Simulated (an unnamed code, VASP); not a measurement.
# CaF2 (Fluorite) in two plane-wave programs

Aim: how closely do two programs agree when they are given the same cell, functional and k mesh? The cell comes out of the VASP series on this material, whose earlier steps may have relaxed, scaled or displaced it; both programs get it as it stands.

Calculated with the unnamed code; plane waves, with VASP 6.6.1 beside it; relaxation of cell and atoms at PBE with D3(BJ).

## Step 1: The starting structure

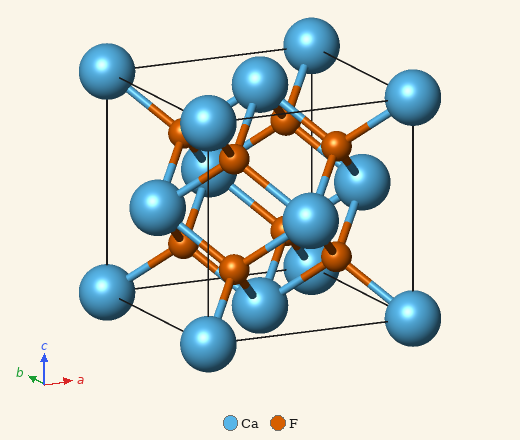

The cell as given, from a free direction (calcium blue, fluorine orange). This picture shows the conventional cell, with its axes. Some periodic images of atoms are drawn too.

As a file:

```xyz
3
Lattice="0.0000 2.7373 2.7373 2.7373 0.0000 2.7373 2.7373 2.7373 0.0000" Properties=species:S:1:pos:R:3 pbc="T T T"
Ca    0.0000    0.0000    0.0000
F     4.1059    4.1059    4.1059
F     1.3686    1.3686    1.3686
```

## Step 2: VASP: relaxation of cell and atoms, PBE with D3(BJ)

The relaxed volume is the usual yardstick between codes: its relative difference is about their pressure difference at one cell divided by the bulk modulus.

Lines of VASP's logs that name or quote its potential files are left out.

INCAR reads:

```
SYSTEM = CaF2
PREC = Accurate
ENCUT = 520
EDIFF = 1E-06
NELM = 100
ISMEAR = 0
SIGMA = 0.03
LREAL = .FALSE.
ALGO = Normal
GGA = PE
IVDW = 12
NBANDS = 18
LORBIT = 11
LWAVE = .FALSE.
LCHARG = .FALSE.
KPAR = 8
IBRION = 2
NSW = 50
ISIF = 3
EDIFFG = -0.006
```

POSCAR reads:

```
CaF2
1.0
    0.0000000000      2.7372930601      2.7372930601
    2.7372930601      0.0000000000      2.7372930601
    2.7372930601      2.7372930601      0.0000000000
Ca F
1 2
Direct
    0.0000000000      0.0000000000      0.0000000000
    0.7500000000      0.7500000000      0.7500000000
    0.2500000000      0.2500000000      0.2500000000
```

KPOINTS reads:

```
Automatic mesh
0
Gamma
8 8 8
0 0 0
```

Potentials, in the order of the species: Ca_sv and F (PBE family, release 64).

The run is started by

```sh
$ mpirun -np 8 vasp_std
```

Numbers of over 12 decimals in the logs are rounded to 6 here.

The log of the run:

```text
[banner, memory and clock lines left out]
running    8 mpi-ranks, on    1 nodes
 distrk:  each k-point on    1 cores,    8 groups
 distr:  one band on    1 cores,    1 groups

 POSCAR found type information on POSCAR CaF
 POSCAR found :  2 types and       3 ions
|                                                                             |
|           W    W    AA    RRRRR   N    N  II  N    N   GGGG   !!!           |
|           W    W   A  A   R    R  NN   N  II  NN   N  G    G  !!!           |
|           W    W  A    A  R    R  N N  N  II  N N  N  G       !!!           |
|           W WW W  AAAAAA  RRRRR   N  N N  II  N  N N  G  GGG   !            |
|           WW  WW  A    A  R   R   N   NN  II  N   NN  G    G                |
|           W    W  A    A  R    R  N    N  II  N    N   GGGG   !!!           |
|                                                                             |
|     For optimal performance we recommend to set                             |
|       NCORE = 2 up to number-of-cores-per-socket                            |
|     NCORE specifies how many cores store one orbital (NPAR=cpu/NCORE).      |
|     This setting can greatly improve the performance of VASP for DFT.       |
|     The default, NCORE=1 might be grossly inefficient on modern             |
|     multi-core architectures or massively parallel machines. Do your        |
|     Unfortunately you need to use the default for GW and RPA                |
|     calculations (for HF NCORE is supported but not extensively tested      |
|     yet).                                                                   |
|                                                                             |

 LDA part: xc-table for (Slater+PW92), standard interpolation
 POSCAR, INCAR and KPOINTS ok, starting setup
 FFT: planning ... GRIDC
 FFT: planning ... GRID_SOFT
 FFT: planning ... GRID
 WAVECAR not read
 entering main loop
       N       E                     dE             d eps       ncg     rms          rms(c)
DAV:   1     0.218346705918E+03    0.21835E+03   -0.13827E+04  1044   0.136E+03
DAV:   2    -0.802785243419E+01   -0.22637E+03   -0.21841E+03  1288   0.362E+02
DAV:   3    -0.182505154605E+02   -0.10223E+02   -0.10186E+02  1148   0.826E+01
DAV:   4    -0.186357388218E+02   -0.38522E+00   -0.38488E+00  1742   0.124E+01
DAV:   5    -0.186387015995E+02   -0.29628E-02   -0.29627E-02  1192   0.120E+00    0.802E+00
DAV:   6    -0.173077629605E+02    0.13309E+01   -0.60809E+00  1082   0.170E+01    0.306E+00
DAV:   7    -0.173099866707E+02   -0.22237E-02   -0.15125E-01  1264   0.359E+00    0.170E+00
DAV:   8    -0.173290313301E+02   -0.19045E-01   -0.38514E-02  1220   0.215E+00    0.185E-01
DAV:   9    -0.173325133480E+02   -0.34820E-02   -0.78744E-03  1282   0.641E-01    0.138E-01
DAV:  10    -0.173332604665E+02   -0.74712E-03   -0.14118E-03  1126   0.299E-01    0.178E-02
DAV:  11    -0.173332831620E+02   -0.22696E-04   -0.59279E-05  1436   0.652E-02    0.115E-02
DAV:  12    -0.173332890372E+02   -0.58752E-05   -0.15209E-05  1298   0.368E-02    0.421E-03
DAV:  13    -0.173332888960E+02    0.14128E-06   -0.44620E-06  1274   0.174E-02
   1 F= -.17799660E+02 E0= -.17799660E+02  d E =-.177997E+02
 curvature:   0.00 expect dE= 0.000E+00 dE for cont linesearch  0.000E+00
 trial: gam= 0.00000 g(F)=  0.576E-48 g(S)=  0.332E-04 ort = 0.000E+00 (trialstep = 0.100E+01)
 search vector abs. value=  0.332E-04
 bond charge predicted
       N       E                     dE             d eps       ncg     rms          rms(c)
DAV:   1    -0.173342299990E+02   -0.94096E-03   -0.78187E-03  1206   0.837E-01    0.145E-01
DAV:   2    -0.173339102520E+02    0.31975E-03   -0.14277E-03  1132   0.290E-01    0.371E-02
DAV:   3    -0.173338801326E+02    0.30119E-04   -0.58503E-05  1492   0.883E-02    0.154E-02
DAV:   4    -0.173338752227E+02    0.49098E-05   -0.31708E-05  1618   0.418E-02    0.520E-03
DAV:   5    -0.173338752399E+02   -0.17199E-07   -0.42070E-07   666   0.642E-03
   2 F= -.17799651E+02 E0= -.17799651E+02  d E =0.926060E-05
 trial-energy change:    0.000009  1 .order   -0.000006   -0.000033    0.000020
 step:   0.6205(harm=  0.6205)  dis= 0.00000  next Energy=   -17.799670 (dE=-0.103E-04)
 reached required accuracy - stopping structural energy minimisation
```

Parts of OUTCAR (step 2):

```text
ion  position               nearest neighbor table
   1  0.000  0.000  0.000-   2 2.37   2 2.37   2 2.37   3 2.37   3 2.37   3 2.37   3 2.37   2 2.37

  LATTYP: Found a face centered cubic cell.
 ALAT       =     5.4745861202

 Subroutine GETGRP returns: Found 48 space group operations
 (whereof 48 operations were pure point group operations)

The static configuration has the point symmetry O_h .

 Found     29 irreducible k-points:

   k-points           NKPTS =     29   k-points in BZ     NKDIM =     29   number of bands    NBANDS=     18

   dimension x,y,z NGX =    30 NGY =   30 NGZ =   30
   dimension x,y,z NGXF=    60 NGYF=   60 NGZF=   60

   ENCUT  =  520.0 eV  38.22 Ry    6.18 a.u.   7.20  7.20  7.20*2*pi/ulx,y,z

   NELECT =      24.0000    total number of electrons

 k-points in reciprocal lattice and weights: Automatic mesh
   0.00000000  0.00000000  0.00000000       0.002
   0.12500000  0.00000000  0.00000000       0.016
   0.25000000  0.00000000  0.00000000       0.016
   0.37500000  0.00000000  0.00000000       0.016
   0.50000000  0.00000000  0.00000000       0.008
   0.12500000  0.12500000  0.00000000       0.012
   0.25000000  0.12500000  0.00000000       0.047
   0.37500000  0.12500000  0.00000000       0.047
   0.50000000  0.12500000  0.00000000       0.047
[...]
-0.37500000  0.50000000  0.12500000       0.023
  -0.25000000  0.50000000  0.25000000       0.012

 Edisp (eV)   -0.46637

 average (electrostatic) potential at core
       1 -45.9154       2 -76.8760       3 -76.8760

 E-fermi :  -0.7416

 k-point     1 :       0.0000    0.0000    0.0000
  band No.  band energies     occupation
    ...
      8      -3.0956      2.00000
      9      -3.0956      2.00000
     10      -1.2663      2.00000
     11      -1.2663      2.00000
     12      -1.2663      2.00000
     13       6.2173      0.00000
     14       8.1208      0.00000
     15       8.1208      0.00000
     16      10.1509      0.00000
     17      10.1509      0.00000
    ...

 k-point     2 :       0.1250    0.0000    0.0000
  band No.  band energies     occupation
    ...
      8      -3.0263      2.00000
      9      -2.9707      2.00000
     10      -1.4454      2.00000
     11      -1.3369      2.00000
     12      -1.3369      2.00000
     13       6.6154      0.00000
     14       8.1527      0.00000
     15       8.1527      0.00000
     16      10.0033      0.00000
     17      10.1119      0.00000
    ...

 k-point     3 :       0.2500    0.0000    0.0000
  band No.  band energies     occupation
    ...
      8      -2.8442      2.00000
      9      -2.6745      2.00000
     10      -1.8211      2.00000
     11      -1.5170      2.00000
     12      -1.5169      2.00000
     13       7.5196      0.00000
     14       8.2287      0.00000
     15       8.2287      0.00000
     16       9.7685      0.00000
     17      10.0178      0.00000
    ...

 Edisp (eV)   -0.46578

  Total      -0.01604    -0.01604    -0.01604     0.00000     0.00000    -0.00000
  in kB      -0.62569    -0.62569    -0.62569     0.00000     0.00000    -0.00000
  external pressure =       -0.63 kB  Pullay stress =        0.00 kB

  energy-cutoff  :      520.00
  volume of cell :       41.07
      direct lattice vectors                 reciprocal lattice vectors
     0.000000000  2.738447620  2.738447620    -0.182585198  0.182585198  0.182585198
     2.738447620  0.000000000  2.738447620     0.182585198 -0.182585198  0.182585198
     2.738447620  2.738447620  0.000000000     0.182585198  0.182585198 -0.182585198

 POSITION                                       TOTAL-FORCE (eV/Angst)
 -----------------------------------------------------------------------------------
      5.47690      2.73845      2.73845         0.000000      0.000000      0.000000
      4.10767      4.10767      4.10767         0.000000     -0.000000      0.000000
      1.36922      1.36922      1.36922        -0.000000     -0.000000     -0.000000
 -----------------------------------------------------------------------------------
    total drift:                                0.000000     -0.000000      0.000000

  FREE ENERGIE OF THE ION-ELECTRON SYSTEM (eV)
  ---------------------------------------------------
  free  energy   TOTEN  =       -17.7996507414 eV

  energy  without entropy=      -17.7996507414  energy(sigma->0) =      -17.79965074

 reached required accuracy - stopping structural energy minimisation

 total charge
# of ion       s       p       d       tot
------------------------------------------
    1        2.020   5.869   0.212   8.102
    2        1.733   4.389   0.000   6.122
    3        1.733   4.389   0.000   6.122
--------------------------------------------------
tot          5.487  14.647   0.212  20.347

[... 3 further parts left out ...]
```

## Step 3: unnamed code: relaxation of cell and atoms, PBE with D3(BJ)

The unnamed code runs on its default PAW (the set named soft_2) files.

The same cell, functional, mesh and smearing now go to the unnamed code, which takes its cutoff from its data sets.

input.yaml reads:

```yaml
crystal:
  lattice:
    - [0.0, 2.7372930601, 2.7372930601]
    - [2.7372930601, 0.0, 2.7372930601]
    - [2.7372930601, 2.7372930601, 0.0]
  atoms:
    - { symbol: Ca, position: [0.0, 0.0, 0.0] }
    - { symbol: F, position: [0.75, 0.75, 0.75] }
    - { symbol: F, position: [0.25, 0.25, 0.25] }
hamiltonian:
  xc: pbe
  pseudopotentials: { kind: paw }
  dispersion: d3bj
kpoints:
  mp_grid: { grid: [8, 8, 8] }
scf:
  occupations: { method: gaussian, width: 0.03 }
relax:
  f_tol: 0.01
  max_steps: 60
  cell: { stress_tol: 0.05 }
output:
  forces: true
  stress: true
```

The run is started by

```sh
$ dft run input.yaml --threads 4 --pin off --max-ram 9216MiB --backend cpu --events-out ev --progress --plain --runs-dir out
```

The log of the run:

```text
Engine: dft, aarch64-unknown-linux-gnu
Pseudopotentials: kind: paw
Pseudopotential: Ca, paw, valence charge 10, recommended cutoff 420 eV (normal), Ca.paw
Pseudopotential: F, paw, valence charge 7, recommended cutoff 420 eV (normal), F.paw
Functional definition: PBE
  parameter kappa = 0.804
  parameter beta = 0.066725
  exchange = pbe_x(kappa = kappa, mu = beta*pi^2/3)
  correlation = pbe_c(beta = beta)
Crystal: 3 atoms, lattice volume = 41.020 Å³
Basis set: ecut = 420 eV, 821 PW (Γ), exchange–correlation on 54×54×54 points (8 copies of the dense FFT grid, shifted against one another)
Bands: 16, of which v1, the nominal top of the filled ones, is band 12 counted from 1 (11 counted from 0)
Symmetry: 48 space group operations
Space group: Fm-3m (ITA 225), of the structure as read, at distance tolerance 3.4e-5 Å
k-points: 29 of 512
Non-local potential: Ca, projectors of the file, l = 0: 3, l = 1: 2, l = 2: 2
Non-local potential: F, projectors of the file, l = 0: 2, l = 1: 2, l = 2: 1
PAW form: soft (Blöchl's): semilocal exchange-correlation on the pseudo side does not see the compensation charge
PAW one-centre angular grid: Ca, 110 points (default); XC on 64 Gauss nodes
PAW one-centre angular grid: F, 110 points (default); XC on 64 Gauss nodes
Initial density: superposition of atomic densities (neutral atoms: chi_scale 0, normalization atom), corrected by the library's trained network
Initial wavefunctions: pseudopotential atomic-orbital guess
Functional: x = pbe(κ = 0.804, μ = 0.219515), c = pbe(β = 0.066725)
SCF iter   1: F=—  HF=-3440.273328 eV  |F-HF|=—  |Δ(HF+E_count)|=         —  Δρ=8.88e-4  dr2=2.02e-4  ethr=1.77e-3  ⟨swp⟩=7.2  Hψ=2897  notcnv=0
preconditioner: auto → none  [insulator: Δε(μ)=7.264 eV  Ē_g=18.389 eV  σ=0.030 eV  W_gap=1.00  n_scr=14 (ndim 8)  ℏωp=27.2 eV  f_vac=0.121  D(μ)=0.00/eV (n_scr^D=0)  ε∞_Penn≈3.2]
SCF iter   2: F=—  HF=-3440.273692 eV  |F-HF|=—  |Δ(HF+E_count)|=   3.64e-4  Δρ=1.16e-3  dr2=3.99e-4  ethr=8.43e-7  ⟨swp⟩=2.2  Hψ=1072  notcnv=0
SCF iter   3: F=—  HF=-3440.273620 eV  |F-HF|=—  |Δ(HF+E_count)|=   7.24e-5  Δρ=4.03e-4  dr2=5.41e-5  ethr=8.43e-7  ⟨swp⟩=2.0  Hψ=638  notcnv=0
SCF iter   4: F=—  HF=-3440.273377 eV  |F-HF|=—  |Δ(HF+E_count)|=   2.43e-4  Δρ=6.44e-5  dr2=8.94e-7  ethr=2.25e-7  ⟨swp⟩=2.0  Hψ=722  notcnv=0
SCF iter   5: F=—  HF=-3440.273380 eV  |F-HF|=—  |Δ(HF+E_count)|=   3.48e-6  Δρ=2.35e-5  dr2=1.52e-7  ethr=3.73e-9  ⟨swp⟩=2.0  Hψ=812  notcnv=0
SCF iter   6: F=-3440.273380 eV  HF=-3440.273380 eV  |F-HF|=2.19e-8  |Δ(HF+E_count)|=   1.77e-8  Δρ=9.21e-6  dr2=2.76e-8  ethr=4.17e-10  ⟨swp⟩=4.0  Hψ=1408  notcnv=0
SCF 1 converged in 6 iterations: F = -3440.273380 eV  dr2 = 2.76e-8
  greatest PAW one-centre occupation: 0.995 electrons in one spin orbital (limit 2), on the Ca atom at site 0 (counted from 0), in its partial waves of l = 0
relax step   1: F+E_penalty+E_count = -3440.27338002 eV  Δ(F+E_penalty+E_count) = +0.000e0 eV  max|allowed force component| = 4.626e-18 eV/Å  Δτ_max = 0.0000 Å  P = -0.229 GPa  Ω = 41.020 Å³  (6 SCF iters, dr2 threshold 1.00e-7 eV, accepted)
[...]
relax step   2: F+E_penalty+E_count = -3440.27378793 eV  Δ(F+E_penalty+E_count) = -4.079e-4 eV  max|allowed force component| = 2.583e-17 eV/Å  Δτ_max = 0.0000 Å  P = -0.023 GPa  Ω = 40.925 Å³  energy of the carried Pulay correction = +3.333e-4 eV  (4 SCF iters, dr2 threshold 1.31e-7 eV, accepted)
[...]
relax step   3: F+E_penalty+E_count = -3440.27336570 eV  Δ(F+E_penalty+E_count) = +4.222e-4 eV  max|allowed force component| = 2.429e-17 eV/Å  Δτ_max = 0.0000 Å  P = -0.041 GPa  Ω = 40.925 Å³  stress off target by 4.12e-2 GPa  SCF on the basis re-selected at this cell (its energy is not comparable with the rows above)  (6 SCF iters)
basis re-selected at this cell: Δ(F+E_penalty+E_count) = +4.222e-4 eV, ΔP = -0.019 GPa vs the last step (what re-selecting the basis moved, of the pressure what is left beyond the Pulay correction that the steps carried, after the strain that the cell walked since its last selection, with what the two solves' SCF thresholds leave and, on support functions, any second-order correction that the steps lacked; it is no m [...]
SCF converged after 6 iterations
Free energy (F): -3440.273366 eV
Harris-Foulkes:  -3440.273366 eV  (|F-HF|=2.23e-11)
Internal energy: -3440.273366 eV  (E = F + TS)
E sigma→0 (E₀):  -3440.273366 eV
Fermi energy:    6.919149 eV
--- Per-component energies (eV) ---
  E_band       = -187.598173
  E_kinetic    = 693.852308
  E_local      = -1792.430939  (includes V_loc(G=0)·N_el)
  E_nonlocal   = 210.116329
  E_hartree    = 638.136902
  E_xc         = -299.017993
  E_vxc        = -378.568647  (∫ρ·V_xc dr)
  E_paw        = -1259.570286  (= ΣΔE_a)
  E_vpaw       = -196.845114  (= ΣTr[D̂ρ^β])
  E_aug_tail   = 0.004101  (compensation charges beyond the density's cutoff)
  E_ewald      = -1630.896197
  E_disp       = -0.467591  (pairwise vdW)
  E_smearing   = -0.000000  (= −TS)
  E_closure    = -0.000000  (closes the sum)
  Σ components = -3440.273366   (vs F -3440.273366, Δ=0.00e0)
--- Forces (eV/Å), atoms counted from 1 ---
  atom   1  Ca    -0.00000000     0.00000000    -0.00000000
  atom   2  F     -0.00000000    -0.00000000    -0.00000000
  atom   3  F      0.00000000     0.00000000     0.00000000
  max |Σ_I F_I| component: 6.94e-18 eV/Å
--- Stress (GPa, compression-positive) ---
       -0.041185      -0.000000      -0.000000
       -0.000000      -0.041185       0.000000
       -0.000000       0.000000      -0.041185
  P = ⅓ Tr σ = -0.0412 GPa (-0.412 kbar)
--- Relaxed structure (2 steps of the walk, 2 accepted, 1 SCFs on fresh bases) ---
  F+E_penalty+E_count = -3440.27336570 eV   max|allowed force component| = 2.429e-17 eV/Å   (the final SCF, on the basis selected at the relaxed cell)
  cell:  # Å, volume = 40.9248 Å³
    - [0, 2.735177, 2.735177]
    - [2.735177, 0, 2.735177]
    - [2.735177, 2.735177, 0]
  atoms:
    - { symbol: Ca, position: [0, 0, 0] }
    - { symbol: F, position: [0.750000, 0.750000, 0.750000] }
    - { symbol: F, position: [0.25, 0.25, 0.25] }
```

Elapsed: 1.9 s, on 4 threads of Arm Neoverse N1, shared host; peak memory 0.27 GiB; 5.7 s of CPU time.

## Step 4: Differences

Known differences besides the PAW data sets themselves: both relaxations stop at a tolerance, which leaves soft axes loose, and VASP keeps its plane-wave basis; the cutoff is 420 eV in the unnamed code and 520 eV in VASP; VASP leaves aspherical gradient terms in its spheres out (LASPH is not set), the unnamed code keeps them; the unnamed code adds a Pulay correction to the stress that steers its cell, VASP none. Total energies have different zeros and are not compared.

The two programs side by side:

```
                                         quantity  unnamed  VASP  difference
                                      volume (Å³)   40.92  41.07     -0.36 %
edge a after relaxation, in the typed setting (Å)   3.868  3.873     -0.12 %
```

The walks stopped with -0.04 GPa left in the unnamed code and -0.06 GPa in VASP; each walk ends within a tolerance, so the volume difference is uncertain by about these residues over the bulk modulus, most in soft cells.

## Step 5: Results

* difference in volume (relaxation of cell and atoms, PBE with D3(BJ)): -0.36 %

In words: The difference in volume is -0.36 % (relaxation of cell and atoms, PBE with D3(BJ)), within the 1.2 % picked in this series as the mark of a large difference, as far as the stopping tolerances let one tell. Differences of this kind measure data sets and numerical settings, not the functional's error against experiment.

[Lines on the potential files, build, host, timing and source positions are cut from VASP's logs without a mark.]

[Logs are printed without paths, hosts, clocks, repeated set-up lines and the standing remarks that a program may print on its own settings, such as how far it seeks lower states.]

[Hosts, paths, dates, database ids (printed as entryN), source tags and the programs' standing remarks are cut or masked in the printed files.]
